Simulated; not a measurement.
# CdS and CdSe: how the bands change down the column

CdS and CdSe in one structure type (P6₃mc), both from an LDA calculation with spin–orbit coupling by the program. They differ in one element alone, S and Se, which stand in one column of the periodic table. Each panel has its zero at its own valence-band top.

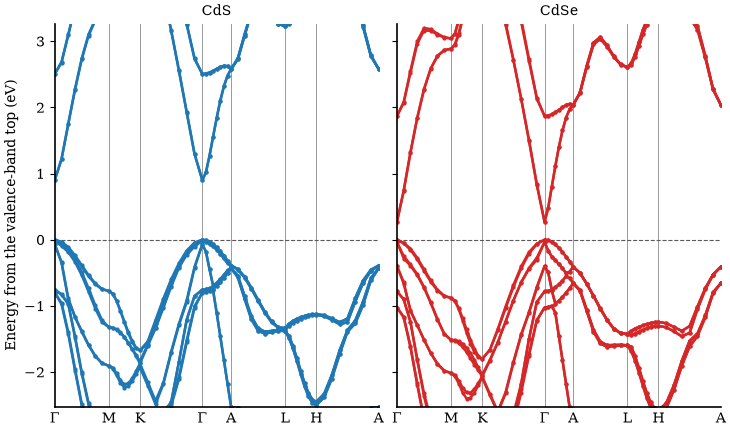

| compound | a (Å) | gap on the path (eV) | kind | valence top | conduction bottom |
| --- | --- | --- | --- | --- | --- |
| CdS | 4.15 | 0.90 | direct | Γ | Γ |
| CdSe | 4.30 | 0.27 | direct | Γ | Γ |

From CdS to CdSe the gap falls, from 0.90 to 0.27 eV. Both gaps are direct on this path. Spin–orbit coupling is included.

What the underlying runs cost (SCF, dense-mesh levels and bands, from a saved state, LDA, spin-orbit, 4 atoms, cutoff 420 eV, dense mesh 18×18×8), on shared hosts:

| formula | k-mesh | hardware | wall time |
| --- | --- | --- | --- |
| CdS | 9×9×4 | 4 threads of Arm Neoverse N1 | 3.6 min |
| CdSe | 9×9×6 | 4 threads of Arm Neoverse V1 | 3.4 min |

Each time is that of one step. Some steps read the files of earlier runs, which need not all be listed here.
